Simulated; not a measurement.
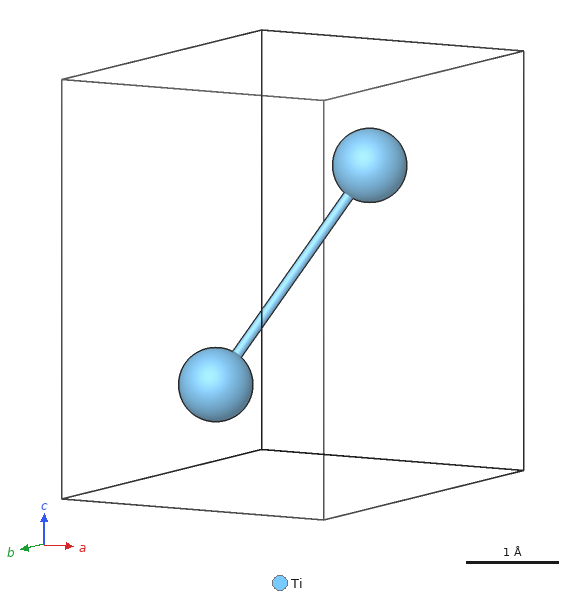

Figure: ball-and-stick view from a general direction. The lines enclose the conventional unit cell; boundary atoms appear with their images.

Cell dimensions are a = 3.01 Å, b = 3.01 Å, c = 4.78 Å, α = 90.00°, β = 90.00°, γ = 120.00°.

**How many atoms make up the cell?**

2 (titanium), counting shared atoms by their share.

**Which of the 230 space groups is it?**

P6_3/mmc (No. 194), with Ti on 2c.

**Structure type?**

Hexagonal close-packed (Mg type).

**What extended units do the bonds make?**

The bonds build a three-dimensional framework.

The structure comes from a structure as deposited in the Crystallography Open Database. The cell was then strained or its atoms displaced on purpose. The atoms were relaxed in a fixed cell with DFT, PBE, plane-wave PAW, scalar-relativistic, frozen cores.

At this level of theory the cell isn't at rest (stretched, at -7 GPa), so its distances can differ from those at equilibrium, the more so the softer the solid.

Time and hardware: the run behind this (2 atoms in its input) took 5 s on one thread of Intel Xeon 6975P-C (Granite Rapids), with a peak memory of 0.49 GiB. The host was shared, and the program was a development build.
